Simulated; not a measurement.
Single-point calculation of TiO$_{2}$

The run: single-point calculation of TiO$_{2}$ (P4₂/nmc, 12 atoms in the cell). Method and program: DFT PBE, scalar-relativistic, plane waves, PAW, no spin polarisation.

The structure derives from a Materials Project entry. It belongs to a series of runs on one base structure; here: band edges sought over the zone. Figures and captions count atoms from 1; the log counts them from 0 in places.

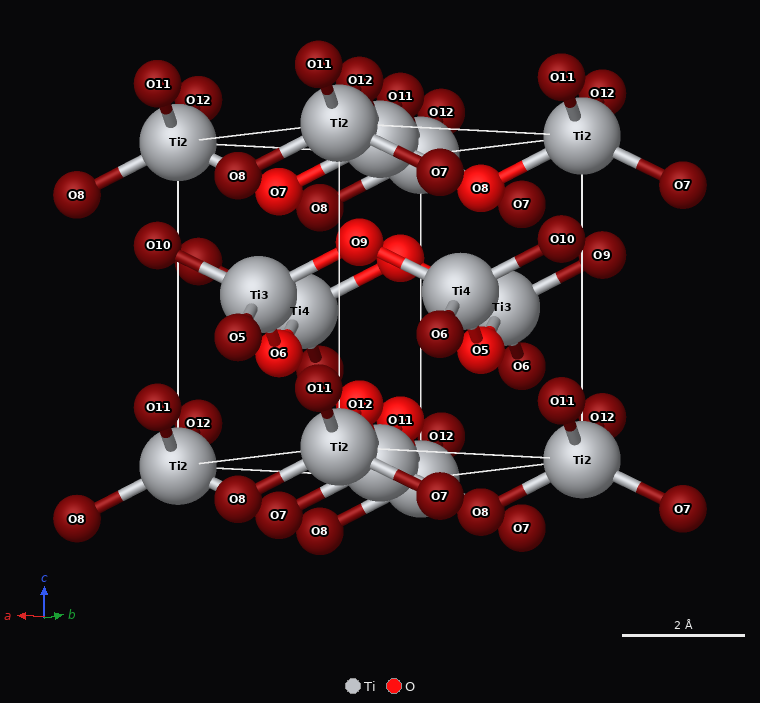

**Figure 1.** The structure (ball-and-stick view of the cell of the calculation, seen at an oblique angle; neighbours outside the cell are drawn fainter; atoms are numbered from 1 in the order of the input). Near neighbours in the crystal (not all of them lie inside the picture): Ti has 4 O at 1.89 Å; O has 2 Ti at 1.89 Å.

Input:
```yaml
crystal:
  lattice:
    - [3.3886996229, -3.3886996229, 0.0]
    - [3.3886996229, 3.3886996229, 0.0]
    - [0.0, 0.0, 5.3388325407]
  atoms:
    - { symbol: Ti, position: [0.5, 0.5, 0.0] }
    - { symbol: Ti, position: [0.0, 0.0, 0.0] }
    - { symbol: Ti, position: [0.0, 0.5, 0.5] }
    - { symbol: Ti, position: [0.5, 0.0, 0.5] }
    - { symbol: O, position: [0.25, 0.75, 0.3430728564] }
    - { symbol: O, position: [0.75, 0.25, 0.3430728564] }
    - { symbol: O, position: [0.75, 0.25, 0.8430728564] }
    - { symbol: O, position: [0.25, 0.75, 0.8430728564] }
    - { symbol: O, position: [0.75, 0.75, 0.6569271436] }
    - { symbol: O, position: [0.25, 0.25, 0.6569271436] }
    - { symbol: O, position: [0.25, 0.25, 0.1569271436] }
    - { symbol: O, position: [0.75, 0.75, 0.1569271436] }
basis:
  ecutwfc: 420
kpoints:
  mp_grid: { grid: [6, 6, 4] }
  band_path: { path: [VBM, CBM], npoints: 2 }
hamiltonian:
  xc: pbe
scf:
  occupations: { method: gaussian, width: 0.02 }
output:
  forces: true
  stress: true
  eigenvalues: true
checkpoint:
  read: start.run
  write: ck
  compress: false
  write_wavefunctions: false
  write_every: 100000
```

Hardware: 2 threads of Intel Xeon (Sapphire Rapids), 32 GiB of memory available, shared host.

Launched with:
```bash
dft run input.yaml --threads 2 --pin off --max-ram 5120MiB --backend cpu --events-out ev --progress --plain --runs-dir out
```

The program's output:
```
Engine: dft, x86_64-unknown-linux-gnu
Pseudopotentials: kind: paw
Pseudopotential: Ti, paw, valence charge 12, recommended cutoff 420 eV (normal), Ti.paw
Pseudopotential: O, paw, valence charge 6, recommended cutoff 420 eV (normal), O.paw
Functional definition: PBE
  parameter kappa = 0.804
  parameter beta = 0.06672455060314922
  exchange = pbe_x(kappa = kappa, mu = beta*pi^2/3)
  correlation = pbe_c(beta = beta)
Crystal: 12 atoms, lattice volume = 122.615 Å³
Basis set: ecut = 420 eV, 2333 PW (Γ), exchange–correlation on 72×72×72 points (8 copies of the dense FFT grid, shifted against one another)
Bands: 60, of which v1, the nominal top of the filled ones, is band 48 counted from 1 (47 counted from 0)
Symmetry: 32 space group operations
Space group: P42/nmc (ITA 137), of the structure as read, at distance tolerance 5.0e-5 Å
k-points: 30 of 144
Non-local potential: Ti, projectors of the file, l = 0: 3, l = 1: 2, l = 2: 3, l = 3: 1
Non-local potential: O, projectors of the file, l = 0: 2, l = 1: 2, l = 2: 1
PAW form: soft (Blöchl's): semilocal exchange-correlation on the pseudo side does not see the compensation charge
PAW one-centre angular grid: Ti, 590 points (default); XC on 64 Gauss nodes
PAW one-centre angular grid: O, 110 points (default); XC on 64 Gauss nodes
Initial density: read from a saved state, or passed on in memory by an earlier SCF of this step, an earlier step, the calling program or the single point that the run made first
Initial wavefunctions: pseudopotential atomic-orbital guess
Functional: x = pbe(κ = 0.804, μ = 0.2195149727645171), c = pbe(β = 0.06672455060314922)
iter 1 solved again at ethr=1.13e-8 eV; its pass at ethr=3.10e-3 eV (dr2=1.09e-5 eV) is discarded
SCF iter   1: F=—  HF=-14553.345490 eV  |F-HF|=—  |Δ(HF+E_count)|=         —  Δρ=5.00e-7  dr2=1.27e-10  ethr=1.13e-8  ⟨swp⟩=3.8  Hψ=12130  notcnv=0
eigensolver tolerance schedule: the retry pair's looser diagonalisation over-reported the residual by 85815.19 of it (diagonalisation noise at 0.46 of the residual, at the tolerance the schedule requests for it); recorded, not acted on — ethr = c·dr2/N_el stays at c = 1.0e-1
preconditioner: auto → Resta (q_TF=auto, 2.619 Å⁻¹)  ε∞=8.8  [insulator: Δε(μ)=2.565 eV  Ē_g=9.603 eV  σ=0.020 eV  W_gap=1.00  n_scr=28 (ndim 8)  ℏωp=26.8 eV  f_vac=0.011  D(μ)=0.00/eV (n_scr^D=0)  ε∞_Penn≈8.8]
SCF iter   2: F=-14553.345490 eV  HF=-14553.345490 eV  |F-HF|=7.28e-11  |Δ(HF+E_count)|=  2.69e-10  Δρ=3.55e-7  dr2=7.93e-11  ethr=1.00e-12  ⟨swp⟩=5.8  Hψ=5319  notcnv=0
SCF 1 converged in 2 iterations: F = -14553.345490 eV  dr2 = 7.93e-11
  greatest PAW one-centre occupation: 0.999 electrons in one spin orbital (limit 2), on the Ti atom at site 3 (counted from 0), in its partial waves of l = 0
NSCF: frozen V_eff on 40 k-points
NSCF: frozen V_eff on 40 k-points
NSCF: frozen V_eff on 40 k-points
NSCF: frozen V_eff on 40 k-points
NSCF: frozen V_eff on 24 k-points
NSCF: frozen V_eff on 12 k-points
NSCF: frozen V_eff on 21 k-points
NSCF: frozen V_eff on 21 k-points
NSCF: frozen V_eff on 16 k-points
NSCF: frozen V_eff on 3 k-points
NSCF: frozen V_eff on 11 k-points
NSCF: frozen V_eff on 3 k-points
NSCF: frozen V_eff on 3 k-points
SCF converged after 2 iterations
Free energy (F): -14553.345490 eV
Harris-Foulkes:  -14553.345490 eV  (|F-HF|=7.28e-11)
Internal energy: -14553.345490 eV  (E = F + TS)
E sigma→0 (E₀):  -14553.345490 eV
Fermi energy:    10.535333 eV
--- Per-component energies (eV) ---
  E_band       = -729.009507
  E_kinetic    = 2491.477553
  E_local      = -5778.657249  (includes V_loc(G=0)·N_el)
  E_nonlocal   = 396.487973
  E_hartree    = 2180.960855
  E_xc         = -984.649244
  E_vxc        = -1246.949603  (∫ρ·V_xc dr)
  E_paw        = -5444.810665  (= ΣΔE_a)
  E_vpaw       = -953.310469  (= ΣTr[D̂ρ^β])
  E_aug_tail   = 0.020170  (compensation charges beyond the density's cutoff)
  E_ewald      = -7414.174884
  E_smearing   = -0.000000  (= −TS)
  E_closure    = -0.000000  (closes the sum)
  Σ components = -14553.345490   (vs F -14553.345490, Δ=0.00e0)
--- Forces (eV/Å), atoms counted from 1 ---
  atom   1  Ti    -0.00000000    -0.00000000     0.00000000
  atom   2  Ti    -0.00000000    -0.00000000     0.00000000
  atom   3  Ti     0.00000000     0.00000000    -0.00000000
  atom   4  Ti     0.00000000     0.00000000     0.00000000
  atom   5  O     -0.00000000     0.00000000    -0.00002434
  atom   6  O     -0.00000000     0.00000000    -0.00002434
  atom   7  O      0.00000000     0.00000000    -0.00002434
  atom   8  O      0.00000000     0.00000000    -0.00002434
  atom   9  O      0.00000000    -0.00000000     0.00002434
  atom  10  O      0.00000000    -0.00000000     0.00002434
  atom  11  O      0.00000000     0.00000000     0.00002434
  atom  12  O      0.00000000     0.00000000     0.00002434
  max |Σ_I F_I| component: 4.12e-18 eV/Å
--- Stress (GPa, compression-positive) ---
        0.002571      -0.000000       0.000000
       -0.000000       0.002571       0.000000
        0.000000       0.000000       0.063105
  P = ⅓ Tr σ = 0.0227 GPa (0.227 kbar)
--- Band table (eV; the first three rows and the last of 30) ---
  k-point 0: bands = ["-47.1624", "-47.1490", "-47.1379", "-47.1379", "-23.5502", "-23.5406", "-23.5406", "-23.4552", "-23.4552", "-23.4331", "-23.4331", "-23.4094", "-23.3415", "-23.3415", "-23.3078", "-23.3078", "-8.6624", "-7.3719", "-7.0130", "-6.9854", "-6.9854", "-6.8330", "-6.8330", "-6.6414", "4.0817", "4.0817", "4.5767", "5.0845", "5.0845", "5.1465", "5.7668", "5.7668", "6.2344", "6.2344", "6.7730", "6.7730", "7.0920", "7.0920", "7.1279", "7.6042", "7.6042", "8.2692", "8.2692", "8.7062", "8.7062", "8.7573", "9.2353", "9.2353", "11.8180", "12.0109", "12.0109", "12.1824", "12.5450", "12.5450", "12.6659", "13.0748", "13.0748", "13.9853", "14.1275", "14.1275"]
  k-point 1: bands = ["-47.1604", "-47.1510", "-47.1379", "-47.1379", "-23.5301", "-23.5282", "-23.5282", "-23.4678", "-23.4678", "-23.4332", "-23.4332", "-23.4306", "-23.3366", "-23.3366", "-23.3127", "-23.3127", "-8.5059", "-7.6141", "-6.9646", "-6.9646", "-6.9449", "-6.8570", "-6.8570", "-6.6638", "4.2659", "4.2659", "4.8608", "5.1447", "5.1447", "5.6337", "5.6337", "5.6466", "6.3669", "6.3669", "6.5341", "6.5341", "6.6652", "7.1104", "7.1104", "7.4756", "7.4756", "8.1457", "8.2536", "8.2536", "8.6665", "8.6665", "9.2439", "9.2439", "11.8694", "12.1270", "12.1704", "12.1704", "12.6773", "12.6773", "12.8147", "13.0291", "13.0291", "13.6084", "13.8990", "13.8990"]
  k-point 2: bands = ["-47.1557", "-47.1557", "-47.1379", "-47.1379", "-23.4981", "-23.4981", "-23.4981", "-23.4981", "-23.4808", "-23.4808", "-23.4333", "-23.4333", "-23.3262", "-23.3262", "-23.3231", "-23.3231", "-8.0962", "-8.0962", "-6.9124", "-6.9124", "-6.9124", "-6.9124", "-6.7880", "-6.7880", "4.5414", "4.5414", "5.2233", "5.2233", "5.3843", "5.3843", "5.6846", "5.6846", "6.1135", "6.1135", "6.8240", "6.8240", "6.8396", "6.8396", "7.3244", "7.3244", "7.3244", "7.3244", "7.6902", "7.6902", "8.8805", "8.8805", "9.2526", "9.2526", "11.9962", "11.9962", "12.3640", "12.3640", "12.8904", "12.8904", "12.8904", "12.8904", "13.1753", "13.1753", "13.6701", "13.6701"]
  k-point 29: bands = ["-47.1467", "-47.1467", "-47.1467", "-47.1467", "-23.5411", "-23.5411", "-23.5411", "-23.5411", "-23.4241", "-23.4241", "-23.4241", "-23.4241", "-23.3162", "-23.3162", "-23.3162", "-23.3162", "-7.4610", "-7.4610", "-7.4610", "-7.4610", "-6.9460", "-6.9460", "-6.9460", "-6.9460", "5.1520", "5.1520", "5.1520", "5.1520", "5.9029", "5.9029", "5.9029", "5.9029", "6.0269", "6.0269", "6.0269", "6.0269", "7.4557", "7.4557", "7.4557", "7.4557", "7.4807", "7.4807", "7.4807", "7.4807", "8.6784", "8.6784", "8.6784", "8.6784", "12.0631", "12.0631", "12.0631", "12.0631", "12.8027", "12.8027", "12.8027", "12.8027", "13.0793", "13.0793", "13.0793", "13.0793"]
```

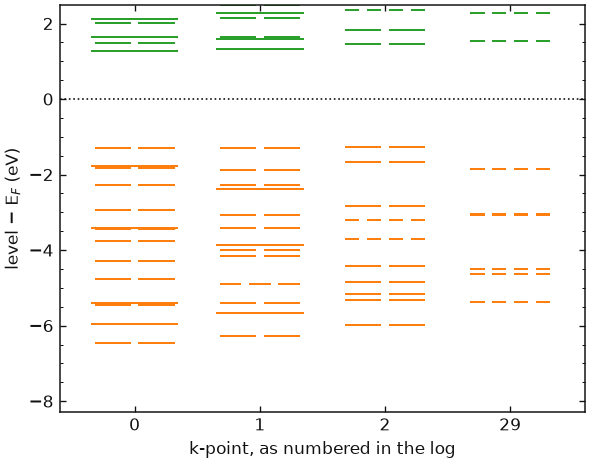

**Figure 2.** Kohn–Sham levels near the Fermi level (dotted) at the few k-points that the log prints; levels within 0.02 eV of each other stand side by side. Among these points the highest filled and lowest empty levels are 2.57 eV apart, which is the gap on the mesh.

Key numbers:

- outcome: converged
- space group (tolerance 0.01 Å): P4₂/nmc (137)
- electrons treated: 96
- free energy: −14553.3455 eV
- Fermi energy: 10.535 eV
- gap on the k-point mesh: 2.57 eV
- gap on the band path: 2.56 eV
- pressure: 0.02 GPa
- largest force (length of the vector): under 0.001 eV/Å
- wall time: 27 s (CPU time 53 s)
- peak memory: 0.56 GiB
